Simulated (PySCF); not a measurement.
## Single-point calculation, with input and output: CP (charge +1)

- system: CP, charge +1, multiplicity 3
- method: UKS-pbe/crenbl, tda (PySCF 2.14.0)

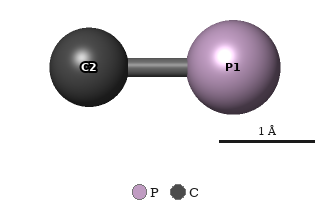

The structure as given in the input (ball-and-stick view, seen on its broad side; atoms are numbered from 1 in the order of the input).

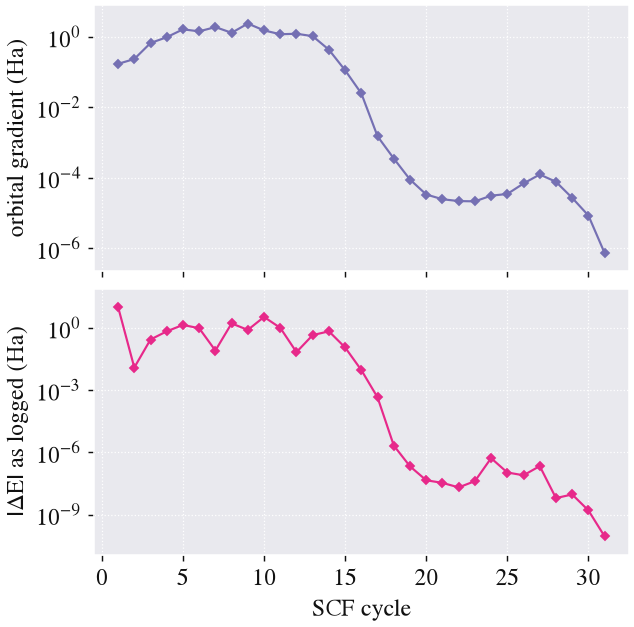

Convergence of the self-consistent field: orbital gradient and size of the energy change against the SCF cycle. The residual lingers near 1.5 from about step 3 to 13 before it falls again.

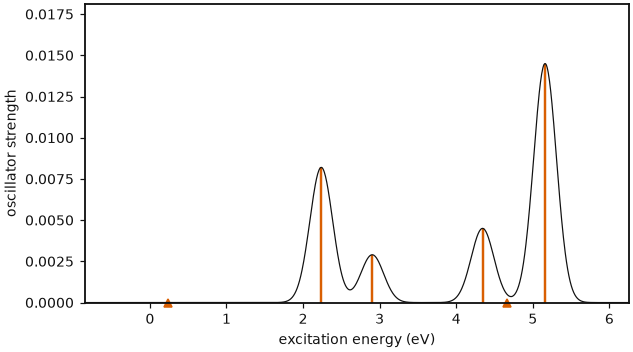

Computed excitations as sticks (degenerate states added up, dark ones marked on the axis), with a Gaussian envelope of 0.35 eV full width at half maximum, scaled to the tallest. Of the 6 states the lowest lies at 0.24 eV (f = 0.000); the strongest line is at 5.16 eV, or 240 nm (f = 0.015).

The input and output of the run follow.

### Input file
```python
from pyscf import gto, dft, tdscf

mol = gto.M(
    atom='P 0 0 0; C 0 0 1.519',
    basis='crenbl',
    ecp={'P': 'crenbl', 'C': 'crenbl'},
    charge=1,
    spin=2,
    verbose=4,
)
mf = dft.UKS(mol, xc='pbe')
mf.damp = 0.2
mf.diis_start_cycle = 8
mf.kernel()
td = tdscf.TDA(mf)
td.nstates = 6
td.kernel()
td.analyze(verbose=3)
mf.dip_moment()
print('orbital energies (hartree):', [e[max(0, n-3):n+3].round(4) for e, n in zip(mf.mo_energy, mol.nelec)])
```

Launched with:
```bash
OMP_NUM_THREADS=1 python input.py
```

### What the program printed
```
PySCF version 2.14.0

[INPUT] verbose = 4
[INPUT] num. atoms = 2
[INPUT] num. electrons = 8
[INPUT] charge = 1
[INPUT] spin (= nelec alpha-beta = 2S) = 2
[INPUT] symmetry False subgroup None
[INPUT] Mole.unit = angstrom
[INPUT] Symbol           X                Y                Z      unit          X                Y                Z       unit  Magmom
[INPUT]  1 P      0.000000000000   0.000000000000   0.000000000000 AA    0.000000000000   0.000000000000   0.000000000000 Bohr   0.0
[INPUT]  2 C      0.000000000000   0.000000000000   1.519000000000 AA    0.000000000000   0.000000000000   2.870493983214 Bohr   0.0

nuclear repulsion = 6.96744188176432
number of shells = 16
number of NR pGTOs = 32
number of NR cGTOs = 32
basis = crenbl
ecp = {'P': 'crenbl', 'C': 'crenbl'}

******** <class 'pyscf.dft.uks.UKS'> ********
method = UKS
initial guess = minao
damping factor = 0.2
level_shift factor = 0
DIIS = <class 'pyscf.scf.diis.CDIIS'>
diis_start_cycle = 8
diis_space = 8
diis_damp = 0
SCF conv_tol = 1e-09
SCF conv_tol_grad = None
SCF max_cycles = 50
direct_scf = True
direct_scf_tol = 1e-13
number electrons alpha = 5  beta = 3
XC library pyscf.dft.libxc version 7.0.0
    S. Lehtola, C. Steigemann, M. J.T. Oliveira, and M. A.L. Marques.,  SoftwareX 7, 1–5 (2018)
XC functionals = pbe
    J. P. Perdew, K. Burke, and M. Ernzerhof.,  Phys. Rev. Lett. 77, 3865 (1996)
    J. P. Perdew, K. Burke, and M. Ernzerhof.,  Phys. Rev. Lett. 78, 1396 (1997)
    J. P. Perdew, K. Burke, and M. Ernzerhof.,  Phys. Rev. Lett. 77, 3865 (1996)
    J. P. Perdew, K. Burke, and M. Ernzerhof.,  Phys. Rev. Lett. 78, 1396 (1997)
radial grids:
    Treutler-Ahlrichs [JCP 102, 346 (1995); DOI:10.1063/1.469408] (M4) radial grids

becke partition: Becke, JCP 88, 2547 (1988); DOI:10.1063/1.454033
pruning grids: <function nwchem_prune>
grids dens level: 3
symmetrized grids: False
atomic radii adjust function: <function treutler_atomic_radii_adjust>
small_rho_cutoff = 0
Set gradient conv threshold to 3.16228e-05
tot grids = 33304
init E= -1.19174908843819
  alpha nocc = 5  HOMO = -0.308429099392284  LUMO = -0.127187836973011

WARN: beta  nocc = 3  HOMO -0.333190035436819 >= LUMO -0.333190035436819

WARN: HOMO -0.308429099392284 >= LUMO -0.333190035436819

cycle= 1 E= -11.5655894851217  delta_E= -10.4  |g|= 0.172  |ddm|= 1.99
  alpha nocc = 5  HOMO = -0.548280831136576  LUMO = -0.336391879636131
  beta  nocc = 3  HOMO = -0.555844112634171  LUMO = -0.542947989115658
  HOMO = -0.548280831137  LUMO = -0.542947989116  gap/eV = 0.14511
cycle= 2 E= -11.5532008795352  delta_E= 0.0124  |g|= 0.236  |ddm|= 0.464
  alpha nocc = 5  HOMO = -0.60045707304468  LUMO = -0.359904091615849
  beta  nocc = 3  HOMO = -0.600101755459259  LUMO = -0.576302414644544
  HOMO = -0.600101755459  LUMO = -0.576302414645  gap/eV = 0.64761
cycle= 3 E= -11.2739264297035  delta_E= 0.279  |g|= 0.671  |ddm|= 0.802
  alpha nocc = 5  HOMO = -0.4020511264346  LUMO = -0.217353227596557
  beta  nocc = 3  HOMO = -0.605452578377615  LUMO = -0.597475180569584

WARN: HOMO -0.4020511264346 >= LUMO -0.597475180569584

cycle= 4 E= -10.583260851228  delta_E= 0.691  |g|= 0.981  |ddm|=    2
  alpha nocc = 5  HOMO = -0.495037668518739  LUMO = -0.278175183502876
  beta  nocc = 3  HOMO = -0.835780026992267  LUMO = -0.822068509422887

WARN: HOMO -0.495037668518739 >= LUMO -0.822068509422887

cycle= 5 E= -9.17631891969217  delta_E= 1.41  |g|= 1.64  |ddm|= 2.57
  alpha nocc = 5  HOMO = -0.232184160507727  LUMO = -0.0974966628782898
  beta  nocc = 3  HOMO = -0.667006708480673  LUMO = -0.663876587154197

WARN: HOMO -0.232184160507727 >= LUMO -0.663876587154197

cycle= 6 E= -8.20161758205115  delta_E= 0.975  |g|= 1.44  |ddm|=  8.3
  alpha nocc = 5  HOMO = -0.439643114624174  LUMO = -0.28728617174496
  beta  nocc = 3  HOMO = -1.06462187002322  LUMO = -1.05849523147057

WARN: HOMO -0.439643114624174 >= LUMO -1.05849523147057

cycle= 7 E= -8.28349411224325  delta_E= -0.0819  |g|=  1.9  |ddm|= 8.71
  alpha nocc = 5  HOMO = -0.339238065737422  LUMO = -0.0761987139147653
  beta  nocc = 3  HOMO = -0.775883851688651  LUMO = -0.691537182738384

WARN: HOMO -0.339238065737422 >= LUMO -0.691537182738384

cycle= 8 E= -6.61748875319004  delta_E= 1.67  |g|= 1.31  |ddm|= 6.29
  alpha nocc = 5  HOMO = -0.538841053123084  LUMO = -0.394115968337105

WARN: beta  nocc = 3  HOMO -1.52166491903484 >= LUMO -1.52147002427506

WARN: HOMO -0.538841053123084 >= LUMO -1.52147002427506

cycle= 9 E= -5.80700837707586  delta_E= 0.81  |g|= 2.39  |ddm|= 6.91
  alpha nocc = 5  HOMO = -0.445566497353787  LUMO = -0.249267293505577
  beta  nocc = 3  HOMO = -0.848854232517099  LUMO = -0.843001111085428

WARN: HOMO -0.445566497353787 >= LUMO -0.843001111085428

cycle= 10 E= -9.23029283024922  delta_E= -3.42  |g|= 1.53  |ddm|= 3.07
  alpha nocc = 5  HOMO = -0.530866045451682  LUMO = -0.291364391285237
  beta  nocc = 3  HOMO = -0.669946828748274  LUMO = -0.659362688219068

WARN: HOMO -0.530866045451682 >= LUMO -0.659362688219068

cycle= 11 E= -10.2545463981167  delta_E= -1.02  |g|= 1.19  |ddm|= 0.932
  alpha nocc = 5  HOMO = -0.594514158813941  LUMO = -0.353830392440494
  beta  nocc = 3  HOMO = -0.703208642673094  LUMO = -0.685409764729479

WARN: HOMO -0.594514158813941 >= LUMO -0.685409764729479

cycle= 12 E= -10.323289183157  delta_E= -0.0687  |g|= 1.23  |ddm|= 0.477
  alpha nocc = 5  HOMO = -0.633917338234818  LUMO = -0.386838256747245
  beta  nocc = 3  HOMO = -0.686547930614078  LUMO = -0.670028354055702

WARN: HOMO -0.633917338234818 >= LUMO -0.670028354055702

cycle= 13 E= -10.7795575171859  delta_E= -0.456  |g|= 1.05  |ddm|= 0.442
  alpha nocc = 5  HOMO = -0.619120661409634  LUMO = -0.388954222467936
  beta  nocc = 3  HOMO = -0.622212085684432  LUMO = -0.607469112328946
  HOMO = -0.61912066141  LUMO = -0.607469112329  gap/eV = 0.31705
cycle= 14 E= -11.4707150993885  delta_E= -0.691  |g|= 0.433  |ddm|= 0.676
  alpha nocc = 5  HOMO = -0.600720912514156  LUMO = -0.362049956895993
  beta  nocc = 3  HOMO = -0.577917871492777  LUMO = -0.559300418120789
  HOMO = -0.577917871493  LUMO = -0.559300418121  gap/eV = 0.50661
cycle= 15 E= -11.5855350996016  delta_E= -0.115  |g|= 0.113  |ddm|= 0.325
  alpha nocc = 5  HOMO = -0.596499713790224  LUMO = -0.356337346814524
  beta  nocc = 3  HOMO = -0.573248955857993  LUMO = -0.55600947281868
  HOMO = -0.573248955858  LUMO = -0.556009472819  gap/eV = 0.46911
cycle= 16 E= -11.5948678911808  delta_E= -0.00933  |g|= 0.0249  |ddm|= 0.156
  alpha nocc = 5  HOMO = -0.596909226252221  LUMO = -0.35542932773124
  beta  nocc = 3  HOMO = -0.571559018956705  LUMO = -0.554431898718673
  HOMO = -0.571559018957  LUMO = -0.554431898719  gap/eV = 0.46605
cycle= 17 E= -11.5953167843091  delta_E= -0.000449  |g|= 0.00151  |ddm|= 0.0226
  alpha nocc = 5  HOMO = -0.597618244006857  LUMO = -0.355873820521232
  beta  nocc = 3  HOMO = -0.57214209127485  LUMO = -0.554975949073338
  HOMO = -0.572142091275  LUMO = -0.554975949073  gap/eV = 0.46711
cycle= 18 E= -11.5953189272727  delta_E= -2.14e-06  |g|= 0.000355  |ddm|= 0.00458
  alpha nocc = 5  HOMO = -0.597510877558449  LUMO = -0.355723907248263
  beta  nocc = 3  HOMO = -0.572001253522826  LUMO = -0.554846944269122
  HOMO = -0.572001253523  LUMO = -0.554846944269  gap/eV = 0.46679
cycle= 19 E= -11.595319139392  delta_E= -2.12e-07  |g|= 8.98e-05  |ddm|= 0.00141
  alpha nocc = 5  HOMO = -0.597536933485882  LUMO = -0.355714312966991
  beta  nocc = 3  HOMO = -0.572009035034703  LUMO = -0.554866221683132
  HOMO = -0.572009035035  LUMO = -0.554866221683  gap/eV = 0.46648
cycle= 20 E= -11.59531918457  delta_E= -4.52e-08  |g|= 3.38e-05  |ddm|= 0.000612
  alpha nocc = 5  HOMO = -0.597538678267841  LUMO = -0.35569681988292
  beta  nocc = 3  HOMO = -0.571999899309184  LUMO = -0.55486131443809
  HOMO = -0.571999899309  LUMO = -0.554861314438  gap/eV = 0.46636
cycle= 21 E= -11.5953192184164  delta_E= -3.38e-08  |g|= 2.48e-05  |ddm|= 0.000778
  alpha nocc = 5  HOMO = -0.59754016022065  LUMO = -0.355696578468072
  beta  nocc = 3  HOMO = -0.571999854602048  LUMO = -0.554861504007826
  HOMO = -0.571999854602  LUMO = -0.554861504008  gap/eV = 0.46636
cycle= 22 E= -11.5953192388785  delta_E= -2.05e-08  |g|= 2.2e-05  |ddm|= 0.000522
  alpha nocc = 5  HOMO = -0.597540089554729  LUMO = -0.355696234036393
  beta  nocc = 3  HOMO = -0.571999634387219  LUMO = -0.554861394156054
  HOMO = -0.571999634387  LUMO = -0.554861394156  gap/eV = 0.46636
cycle= 23 E= -11.5953192797714  delta_E= -4.09e-08  |g|= 2.16e-05  |ddm|= 0.00106
  alpha nocc = 5  HOMO = -0.597515470045176  LUMO = -0.355714333429516
  beta  nocc = 3  HOMO = -0.572012861194826  LUMO = -0.554853389035932
  HOMO = -0.572012861195  LUMO = -0.554853389036  gap/eV = 0.46693
cycle= 24 E= -11.5953198066324  delta_E= -5.27e-07  |g|= 3.13e-05  |ddm|= 0.0166
  alpha nocc = 5  HOMO = -0.597511652033873  LUMO = -0.355717115076303
  beta  nocc = 3  HOMO = -0.572014961920086  LUMO = -0.554852395284569
  HOMO = -0.57201496192  LUMO = -0.554852395285  gap/eV = 0.46702
cycle= 25 E= -11.5953199132681  delta_E= -1.07e-07  |g|= 3.5e-05  |ddm|= 0.00455
  alpha nocc = 5  HOMO = -0.59759323885353  LUMO = -0.355661428966807
  beta  nocc = 3  HOMO = -0.57197272988358  LUMO = -0.554891568791791
  HOMO = -0.571972729884  LUMO = -0.554891568792  gap/eV = 0.46480
cycle= 26 E= -11.5953199919004  delta_E= -7.86e-08  |g|= 6.94e-05  |ddm|= 0.00408
  alpha nocc = 5  HOMO = -0.597437136892577  LUMO = -0.355769298612575
  beta  nocc = 3  HOMO = -0.572054939902591  LUMO = -0.554823723747136
  HOMO = -0.572054939903  LUMO = -0.554823723747  gap/eV = 0.46889
cycle= 27 E= -11.5953202099452  delta_E= -2.18e-07  |g|= 0.000125  |ddm|= 0.0229
  alpha nocc = 5  HOMO = -0.597475667472203  LUMO = -0.355742435376651
  beta  nocc = 3  HOMO = -0.572034332425028  LUMO = -0.554841015021868
  HOMO = -0.572034332425  LUMO = -0.554841015022  gap/eV = 0.46785
cycle= 28 E= -11.5953202161939  delta_E= -6.25e-09  |g|= 7.75e-05  |ddm|= 0.00118
  alpha nocc = 5  HOMO = -0.597517060503122  LUMO = -0.35571420735816
  beta  nocc = 3  HOMO = -0.572012929238129  LUMO = -0.554860489236829
  HOMO = -0.572012929238  LUMO = -0.554860489237  gap/eV = 0.46674
cycle= 29 E= -11.5953202255239  delta_E= -9.33e-09  |g|= 2.71e-05  |ddm|= 0.00235
  alpha nocc = 5  HOMO = -0.597532209044922  LUMO = -0.355703464156293
  beta  nocc = 3  HOMO = -0.572004685422776  LUMO = -0.554867514183884
  HOMO = -0.572004685423  LUMO = -0.554867514184  gap/eV = 0.46633
cycle= 30 E= -11.5953202271185  delta_E= -1.59e-09  |g|= 8.57e-06  |ddm|= 0.0015
  alpha nocc = 5  HOMO = -0.597540002771133  LUMO = -0.355698138482497
  beta  nocc = 3  HOMO = -0.572000631740454  LUMO = -0.554871124385746
  HOMO = -0.57200063174  LUMO = -0.554871124386  gap/eV = 0.46612
cycle= 31 E= -11.5953202272068  delta_E= -8.83e-11  |g|= 7.37e-07  |ddm|= 0.000426
  alpha nocc = 5  HOMO = -0.597539501112588  LUMO = -0.355698637755627
  beta  nocc = 3  HOMO = -0.572001011829177  LUMO = -0.554870884980099
  HOMO = -0.572001011829  LUMO = -0.55487088498  gap/eV = 0.46613
Extra cycle  E= -11.5953202272039  delta_E= 2.86e-12  |g|= 2.21e-06  |ddm|= 2.46e-06
converged SCF energy = -11.5953202272039  <S^2> = 2.0163739  2S+1 = 3.0108962

******** <class 'pyscf.tdscf.uks.TDA'> for <class 'pyscf.dft.uks.UKS'> ********
nstates = 6
deg_eia_thresh = 1.000e-03
wfnsym = None
conv_tol = 1e-05
eigh lindep = 1e-12
eigh level_shift = 0
eigh max_cycle = 100

Excitation energies (eV)
[0.2416537  2.23757566 2.90294698 4.34372565 4.65931791 5.16027906]

** Excitation energies and oscillator strengths **
Excited State   1:      0.24165 eV   5130.66 nm  f=0.0000
Excited State   2:      2.23758 eV    554.10 nm  f=0.0082
Excited State   3:      2.90295 eV    427.10 nm  f=0.0029
Excited State   4:      4.34373 eV    285.43 nm  f=0.0045
Excited State   5:      4.65932 eV    266.10 nm  f=0.0000
Excited State   6:      5.16028 eV    240.27 nm  f=0.0145

WARN: System has nonzero charge 1; the dipole moment is origin-dependent.
Location of origin: [0. 0. 0.]

Dipole moment(X, Y, Z, Debye):  0.00000,  0.00000,  2.00067
orbital energies (hartree): [array([-0.6321, -0.6   , -0.5975, -0.4173, -0.3856, -0.1793]), array([-1.0203, -0.6689, -0.572 , -0.5549, -0.4728, -0.3557])]
```

### Key numbers

- outcome: converged
- SCF energy: −11.595320 hartree
- ⟨S²⟩: 2.016
- hardware: 1 CPU thread, shared host
- wall time: 13 s

Hardware used: one thread of Arm Neoverse N1. The machine was shared with other jobs.
